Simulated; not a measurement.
# Run report: Ni3Ge, geometry relaxation (part 1 of 2)

System: Ni3Ge (Pm-3m, 8 atoms in the cell).
Method: DFT PBEsol, scalar-relativistic, plane waves, PAW, spin-polarised.

The structure derives from a Materials Project entry. It belongs to a series of runs on one base structure; here: 0 of 6 Ni sites taken by Co, cell and atoms relaxed. Figures and captions count atoms from 1; the log counts them from 0 in places.

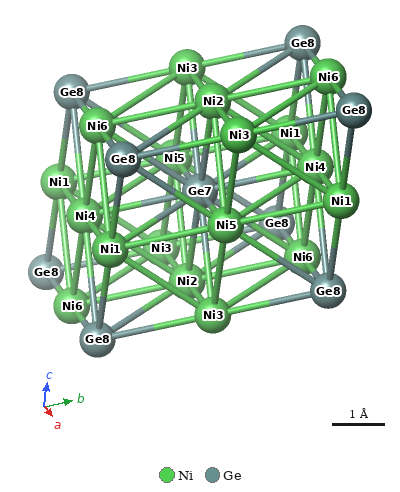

Figure 1. The input geometry (ball-and-stick view of the cell of the calculation, seen slightly off an axis; atoms are numbered from 1 in the order of the input). Near neighbours in the crystal (not all of them lie inside the picture): Ni has 4 Ge at 2.49 Å and 8 Ni at 2.49 Å; Ge has 12 Ni at 2.49 Å.

## Input file
```yaml
crystal:
  lattice:
    - [-3.5249142754, 3.5249142754, 0.0]
    - [0.0, 3.5249142754, -3.5249142754]
    - [-3.5249142754, 0.0, -3.5249142754]
  atoms:
    - { symbol: Ni, position: [0.0, 0.0, 0.5], spin: 2.0 }
    - { symbol: Ni, position: [0.5, 0.5, 0.0], spin: 2.0 }
    - { symbol: Ni, position: [0.0, 0.5, 0.0], spin: 2.0 }
    - { symbol: Ni, position: [0.5, 0.0, 0.5], spin: 2.0 }
    - { symbol: Ni, position: [0.0, 0.5, 0.5], spin: 2.0 }
    - { symbol: Ni, position: [0.5, 0.0, 0.0], spin: 2.0 }
    - { symbol: Ge, position: [0.5, 0.5, 0.5] }
    - { symbol: Ge, position: [0.0, 0.0, 0.0] }
basis:
  ecutwfc: 420
kpoints:
  mp_grid: { grid: [10, 10, 10] }
hamiltonian:
  xc: pbesol
scf:
  occupations: { method: gaussian, width: 0.1 }
output:
  forces: true
  stress: true
  eigenvalues: true
  populations: true
magnetization:
  spin_polarized: true
relax:
  adjacent_minimum: "off"
  f_tol: 0.015
  max_steps: 60
  cell: { stress_tol: 0.15 }
```

Run as:
```bash
dft run input.yaml --threads 1 --pin off --max-ram 2560MiB --backend cpu --events-out ev --progress --plain --runs-dir out
```

## The program's output
```
Engine: dft, aarch64-unknown-linux-gnu
Pseudopotentials: kind: paw
Pseudopotential: Ni, paw, valence charge 18, recommended cutoff 420 eV (normal), Ni.paw
Pseudopotential: Ge, paw, valence charge 14, recommended cutoff 420 eV (normal), Ge.paw
Functional definition: PBEsol
  exchange = pbesol_x
  correlation = pbesol_c
Crystal: 8 atoms, lattice volume = 87.594 Å³
Basis set: ecut = 420 eV, 1687 PW (Γ), exchange–correlation on 72×72×72 points (8 copies of the dense FFT grid, shifted against one another)
Bands: 89, of which v1, the nominal top of the filled ones, is band 68 counted from 1 (67 counted from 0)
Symmetry: 96 space group operations
Space group: Pm-3m (ITA 221), of the structure as read, at distance tolerance 4.4e-5 Å
Magnetic group: BNS 221.92 (UNI 1594), of the structure as read, at distance tolerance 4.4e-5 Å
k-points: 47 of 1000
Non-local potential: Ni, projectors of the file, l = 0: 3, l = 1: 2, l = 2: 3, l = 3: 1
Non-local potential: Ge, projectors of the file, l = 0: 2, l = 1: 2, l = 2: 3, l = 3: 1
PAW form: soft (Blöchl's): semilocal exchange-correlation on the pseudo side does not see the compensation charge
PAW frozen core: Ni, regenerated for the run's functional, and the local potential with it (the file was generated under x = pbe(κ = 0.804, μ = 0.2195149727645171), c = pbe(β = 0.06672455060314922))
PAW frozen core: Ge, regenerated for the run's functional, and the local potential with it (the file was generated under x = pbe(κ = 0.804, μ = 0.2195149727645171), c = pbe(β = 0.06672455060314922))
PAW one-centre angular grid: Ni, 590 points (default); XC on 64 Gauss nodes
PAW one-centre angular grid: Ge, 590 points (default); XC on 64 Gauss nodes
Initial density: superposition of atomic densities (chi_scale 0.1, normalization cell)
Starting moments: Σ|m| = 12 μB on 6 of 8 sites
Initial wavefunctions: pseudopotential atomic-orbital guess
Functional: x = pbesol(κ = 0.804, μ = 0.12345679012345678), c = pbesol(β = 0.046)
SCF iter   1: F=—  HF=-43327.774231 eV  |F-HF|=—  |Δ(HF+E_count)|=         —  Δρ=1.19e-1 (↑1.19e-1 ↓4.99e-2)  dr2=4.76e0  dr2_m=4.82e0  M=6.655 μB ∫|m|=7.618 μB  β_m=0.30  ethr=3.10e-3  ⟨swp⟩=5.1  Hψ=26918  notcnv=0  defer=117
Mixer restart at iter 1: flushing history
preconditioner: auto → Kerker (q_TF=auto, 2.936 Å⁻¹)  [metal: Δε(μ)=0.003 eV  Ē_g=15.177 eV  σ=0.100 eV  W_gap=0.02  n_scr=26 (ndim 8)  ℏωp=37.2 eV  f_vac=0.000  D(μ)=8.61/eV (n_scr^D=112)]
spin=Collinear: Kerker preconditioning applied to the charge; magnetization (m = ρ↑ − ρ↓) channel mixes plain (no charge-response kernel on spin).
SCF iter   2: F=—  HF=-43328.112600 eV  |F-HF|=—  |Δ(HF+E_count)|=   3.38e-1  Δρ=8.79e-2 (↑6.93e-2 ↓8.79e-2)  dr2=6.98e-1  dr2_m=4.77e0  M=5.608 μB ∫|m|=6.620 μB  β_m=0.57  ethr=3.10e-3  ⟨swp⟩=2.1  Hψ=12423  notcnv=0  defer=1078
SCF iter   3: F=—  HF=-43334.145524 eV  |F-HF|=—  |Δ(HF+E_count)|=    6.03e0  Δρ=8.59e-2 (↑5.00e-2 ↓8.59e-2)  dr2=1.38e0  dr2_m=3.61e0  M=4.183 μB ∫|m|=5.323 μB  β_m=0.23  ethr=5.13e-4  ⟨swp⟩=2.3  Hψ=12182  notcnv=0  defer=1078
SCF iter   4: F=—  HF=-43337.041158 eV  |F-HF|=—  |Δ(HF+E_count)|=    2.90e0  Δρ=5.58e-2 (↑4.22e-2 ↓5.58e-2)  dr2=5.37e-1  dr2_m=1.89e0  M=3.478 μB ∫|m|=4.469 μB  β_m=0.67  ethr=5.13e-4  ⟨swp⟩=2.1  Hψ=12582  notcnv=0  defer=1143
SCF iter   5: F=—  HF=-43339.344349 eV  |F-HF|=—  |Δ(HF+E_count)|=    2.30e0  Δρ=3.18e-2 (↑3.18e-2 ↓1.72e-2)  dr2=1.71e-1  dr2_m=4.20e-1  M=0.773 μB ∫|m|=1.436 μB  β_m=0.84  ethr=3.95e-4  ⟨swp⟩=2.8  Hψ=14755  notcnv=0  defer=1152
SCF iter   6: F=—  HF=-43339.475741 eV  |F-HF|=—  |Δ(HF+E_count)|=         —  Δρ=2.94e-2 (↑1.83e-2 ↓2.94e-2)  dr2=1.17e0  dr2_m=5.16e-2  M=0.123 μB ∫|m|=0.272 μB  β_m=0.84  ethr=1.26e-4  ⟨swp⟩=2.0  Hψ=14510  notcnv=0  defer=1184
Mixer restart at iter 6: flushing history
SCF iter   7: F=—  HF=-43340.053416 eV  |F-HF|=—  |Δ(HF+E_count)|=   5.78e-1  Δρ=2.53e-2 (↑2.23e-2 ↓2.53e-2)  dr2=8.77e-1  dr2_m=3.65e-3  M=0.066 μB ∫|m|=0.139 μB  β_m=0.62  ethr=1.26e-4  ⟨swp⟩=3.0  Hψ=17104  notcnv=0  defer=1184
SCF iter   8: F=—  HF=-43339.602736 eV  |F-HF|=—  |Δ(HF+E_count)|=   4.51e-1  Δρ=9.47e-3 (↑9.47e-3 ↓8.06e-3)  dr2=2.05e-1  dr2_m=2.35e-3  M=0.063 μB ∫|m|=0.128 μB  β_m=0.63  ethr=1.26e-4  ⟨swp⟩=2.8  Hψ=16971  notcnv=0  defer=1180
SCF iter   9: F=—  HF=-43339.588649 eV  |F-HF|=—  |Δ(HF+E_count)|=   1.41e-2  Δρ=2.77e-3 (↑2.77e-3 ↓9.94e-4)  dr2=1.18e-2  dr2_m=1.46e-3  M=0.030 μB ∫|m|=0.059 μB  β_m=0.82  ethr=1.26e-4  ⟨swp⟩=2.1  Hψ=11436  notcnv=0  defer=1180
SCF iter  10: F=—  HF=-43339.588031 eV  |F-HF|=—  |Δ(HF+E_count)|=   6.18e-4  Δρ=1.15e-3 (↑5.70e-4 ↓1.15e-3)  dr2=1.14e-3  dr2_m=2.67e-4  M=0.014 μB ∫|m|=0.027 μB  β_m=0.71  ethr=8.66e-6  ⟨swp⟩=2.0  Hψ=12369  notcnv=0  defer=1180
SCF iter  11: F=—  HF=-43339.587017 eV  |F-HF|=—  |Δ(HF+E_count)|=   1.01e-3  Δρ=3.38e-4 (↑2.72e-4 ↓3.38e-4)  dr2=9.04e-5  dr2_m=6.22e-5  M=0.009 μB ∫|m|=0.017 μB  β_m=0.79  ethr=8.41e-7  ⟨swp⟩=2.0  Hψ=12754  notcnv=0  defer=1177
SCF iter  12: F=—  HF=-43339.587010 eV  |F-HF|=—  |Δ(HF+E_count)|=   7.48e-6  Δρ=2.81e-4 (↑2.81e-4 ↓9.98e-5)  dr2=6.03e-5  dr2_m=8.17e-6  M=0.002 μB ∫|m|=0.005 μB  β_m=0.89  ethr=6.65e-8  ⟨swp⟩=2.0  Hψ=11716  notcnv=0  defer=1177
SCF iter  13: F=—  HF=-43339.587017 eV  |F-HF|=—  |Δ(HF+E_count)|=   7.44e-6  Δρ=3.55e-5 (↑3.15e-5 ↓3.55e-5)  dr2=3.03e-6  dr2_m=4.64e-9  M=0.000 μB ∫|m|=0.000 μB  β_m=0.95  ethr=4.43e-8  ⟨swp⟩=2.0  Hψ=11111  notcnv=0  defer=1177
SCF iter  14: F=—  HF=-43339.587017 eV  |F-HF|=—  |Δ(HF+E_count)|=   1.90e-7  Δρ=1.40e-5 (↑8.41e-6 ↓1.40e-5)  dr2=3.24e-7  dr2_m=6.87e-9  M=0.000 μB ∫|m|=0.000 μB  β_m=0.97  ethr=2.23e-9  ⟨swp⟩=2.3  Hψ=12239  notcnv=0  defer=1177
SCF iter  15: F=—  HF=-43339.587017 eV  |F-HF|=—  |Δ(HF+E_count)|=   5.64e-8  Δρ=2.96e-6 (↑2.96e-6 ↓1.78e-6)  dr2=1.28e-8  dr2_m=2.94e-10  M=0.000 μB ∫|m|=0.000 μB  β_m=0.97  ethr=2.38e-10  ⟨swp⟩=2.0  Hψ=10622  notcnv=0  defer=1177
SCF iter  16: F=-43339.587017 eV  HF=-43339.587017 eV  |F-HF|=5.38e-9  |Δ(HF+E_count)|=   1.40e-9  Δρ=1.68e-6 (↑1.68e-6 ↓1.54e-6)  dr2=6.29e-9  dr2_m=4.51e-12  M=0.000 μB ∫|m|=0.000 μB  ethr=9.44e-12  ⟨swp⟩=7.9  Hψ=38188  notcnv=0
WARN: the starting moments were not kept: the SCF closed with an absolute magnetisation of 7.9e-6 μB, where they sum to 12 μB in size (6 sites). That is at most 0.1 of that sum. Measured as dr2_m measures the in/out step, that magnetisation stands 2.2e-11 eV from none, at or under the dr2_threshold of 1.0e-7 eV: it is no larger than a step whose dr2_m would equal this threshold. The system may hold no moment; this SCF shows only that its start led to no more than that. To try another start: raise the starting moments (crystal.atoms[].spin, magnetization.per_species, magnetization.initial_magnetization, or on a non-collinear deck that types none of these the spinor_matrix: blocks that start its atoms; where the total moment is fixed, keep their sum and leave initial_magnetization as it is; typed ones take the place of any that the run laid by itself, positive ones on a crystal's lanthanoids without a Hubbard term where scf.initial_density.shell_occupations: [] is typed) or, if the notice of its spin-set hold's release reads "site moments contracting" or "site moments show no strong build", lengthen the hold (scf.mixing.spin_hold: { on: { confirm: 4 } }). Each may lead to a state that holds a moment. A second SCF, from the converged charge density, with the starting moments and any scf.initial_density.shell_occupations laid on it anew, would have followed, and was not run: the deck does not ask for one (magnetization.retry_lost_moments is false, the default). To let it run, set magnetization.retry_lost_moments: true and run the deck again, where that key's refused combinations let it; where memory then withholds it, that run's warning says so.
SCF 1 converged in 16 iterations: F = -43339.587017 eV  dr2 = 6.29e-9
  greatest PAW one-centre occupation: 1.001 electrons in one spin orbital (limit 2), on the Ni atom at site 1 (counted from 0), in its partial waves of l = 1
relax step   1: F+E_penalty+E_count = -43339.58701695 eV  Δ(F+E_penalty+E_count) = +0.000e0 eV  max|allowed force component| = 4.567e-29 eV/Å  Δτ_max = 0.0000 Å  P = +0.002 GPa  Ω = 87.594 Å³  (16 SCF iters, dr2 threshold 1.00e-7 eV, accepted)
Initial density: handed on by an earlier stage of this run
Starting moments: Σ|m| = 12 μB on 6 of 8 sites; this step starts from the density that it was given
Initial wavefunctions: pseudopotential atomic-orbital guess (no wavefunctions were taken with the density)
iter 1 solved again at ethr=2.02e-8 eV; its pass at ethr=3.10e-3 eV (dr2=2.74e-5 eV) is discarded
SCF iter   1: F=—  HF=-43339.587015 eV  |F-HF|=—  |Δ(HF+E_count)|=         —  Δρ=6.99e-7 (↑6.99e-7 ↓4.45e-7)  dr2=7.67e-10  dr2_m=1.49e-11  M=0.000 μB ∫|m|=0.000 μB  β_m=0.65  ethr=2.02e-8  ⟨swp⟩=3.4  Hψ=52819  notcnv=0
eigensolver tolerance schedule: the retry pair's looser diagonalisation over-reported the residual by 35803.27 of it (diagonalisation noise at 0.30 of the residual, at the tolerance the schedule requests for it); recorded, not acted on — ethr = c·dr2/N_el stays at c = 1.0e-1
preconditioner: auto → Kerker (q_TF=auto, 2.347 Å⁻¹)  [metal: Δε(μ)=0.007 eV  Ē_g=15.833 eV  σ=0.100 eV  W_gap=0.04  n_scr=14 (ndim 8)  ℏωp=37.2 eV  f_vac=0.000  D(μ)=4.00/eV (n_scr^D=26)]
spin=Collinear: Kerker preconditioning applied to the charge; magnetization (m = ρ↑ − ρ↓) channel mixes plain (no charge-response kernel on spin).
SCF iter   2: F=—  HF=-43339.587017 eV  |F-HF|=—  |Δ(HF+E_count)|=   2.30e-6  Δρ=1.89e-7 (↑1.34e-7 ↓1.89e-7)  dr2=4.13e-11  dr2_m=5.80e-12  M=0.000 μB ∫|m|=0.000 μB  β_m=0.48  ethr=1.00e-12  ⟨swp⟩=3.1  Hψ=20060  notcnv=0
SCF iter   3: F=—  HF=-43339.587017 eV  |F-HF|=—  |Δ(HF+E_count)|=  2.04e-10  Δρ=6.21e-7 (↑6.21e-7 ↓5.51e-7)  dr2=9.52e-10  dr2_m=1.07e-12  M=0.000 μB ∫|m|=0.000 μB  β_m=0.56  ethr=1.00e-12  ⟨swp⟩=1.0  Hψ=8366  notcnv=0
SCF iter   4: F=-43339.587017 eV  HF=-43339.587017 eV  |F-HF|=4.37e-11  |Δ(HF+E_count)|=  1.53e-10  Δρ=1.72e-7 (↑1.62e-7 ↓1.72e-7)  dr2=4.22e-11  dr2_m=2.18e-14  M=0.000 μB ∫|m|=0.000 μB  ethr=1.00e-12  ⟨swp⟩=3.0  Hψ=25977  notcnv=0
the starting moments were not kept: the SCF closed with an absolute magnetisation of 4.9e-7 μB, where they sum to 12 μB in size (6 sites). That is at most 0.1 of that sum. Measured as dr2_m measures the in/out step, that magnetisation stands 8.4e-14 eV from none, at or under the dr2_threshold of 7.2e-10 eV: it is no larger than a step whose dr2_m would equal this threshold.
SCF 2 converged in 4 iterations: F = -43339.587017 eV  dr2 = 4.22e-11
  greatest PAW one-centre occupation: 1.001 electrons in one spin orbital (limit 2), on the Ni atom at site 3 (counted from 0), in its partial waves of l = 1
relax step   2: F+E_penalty+E_count = -43339.58701695 eV  Δ(F+E_penalty+E_count) = -4.387e-9 eV  max|allowed force component| = 4.493e-29 eV/Å  Δτ_max = 0.0000 Å  P = +0.002 GPa  Ω = 87.594 Å³  stress off target by 2.09e-3 GPa  SCF on the basis re-selected at this cell (its energy is not comparable with the rows above)  (4 SCF iters)
```

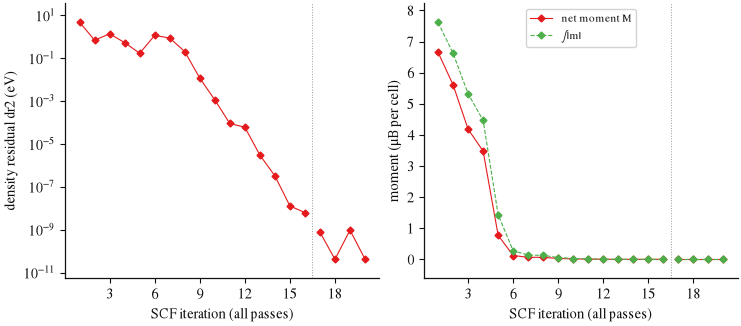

Figure 2. Convergence of the self-consistent field: density residual dr2 and magnetic moment against the SCF iteration. The dotted lines part the SCF passes of the relaxation: geometry steps, rejected trials and re-solves on a re-selected basis. The passes take 16 and 4 iterations. The net moment goes from 6.7 to 0.0 μB per cell, and ∫|m| falls to zero.

```
basis re-selected at this cell: Δ(F+E_penalty+E_count) = -4.387e-9 eV, ΔP = +0.000 GPa vs the last step (what re-selecting the basis moved, of the pressure what is left beyond the Pulay correction that the steps carried, after the strain that the cell walked since its last selection, with what the two solves' SCF thresholds leave and, on support functions, any second-order correction that the steps lacked; it is no measure of the basis error at this ecutwfc). This SCF's stress stands 2.09e-3 GPa from its target on what of the cell is left free (relax.cell.stress_tol is 1.50e-1 GPa) and its largest allowed force component is 4.49e-29 eV/Å (relax.f_tol is 1.50e-2 eV/Å): within both
SCF converged after 4 iterations
Magnetization: 0.0000 μB (68.0000 up, 68.0000 down)
Absolute magnetization: 0.0000 μB (∫|ρ↑−ρ↓|, with the PAW one-centre terms)
Spin contamination: 0.0000 ħ² per cell (⟨S²⟩ above its minimum at these occupations)
Per-site moments (μB) at R_I (Å): [(6.055963197977767e-8, 1.0281524497350998), (6.055963197977767e-8, 1.0281524497350998), (6.055963181962538e-8, 1.0281524497350998), (6.055963181962538e-8, 1.0281524497350998), (6.055963177710283e-8, 1.0281524497350998), (6.055963177710283e-8, 1.0281524497350998), (-7.060337450869948e-9, 1.0281524497350998), (-7.060337450869948e-9, 1.0281524497350998)]
Free energy (F): -43339.587017 eV
Harris-Foulkes:  -43339.587017 eV  (|F-HF|=4.37e-11)
Internal energy: -43339.567014 eV  (E = F + TS)
E sigma→0 (E₀):  -43339.577015 eV
Entropy (-TS):   -0.020003 eV (-2.500 meV/atom)
Fermi energy:    18.663389 eV
```

Time and hardware: the PBEsol cell relaxation behind this (8 atoms in its input) took 2.3 min of wall time on one thread of Arm Neoverse V2, with a peak memory of 0.81 GiB. The host was shared, so the time is rough. The program was a development build.
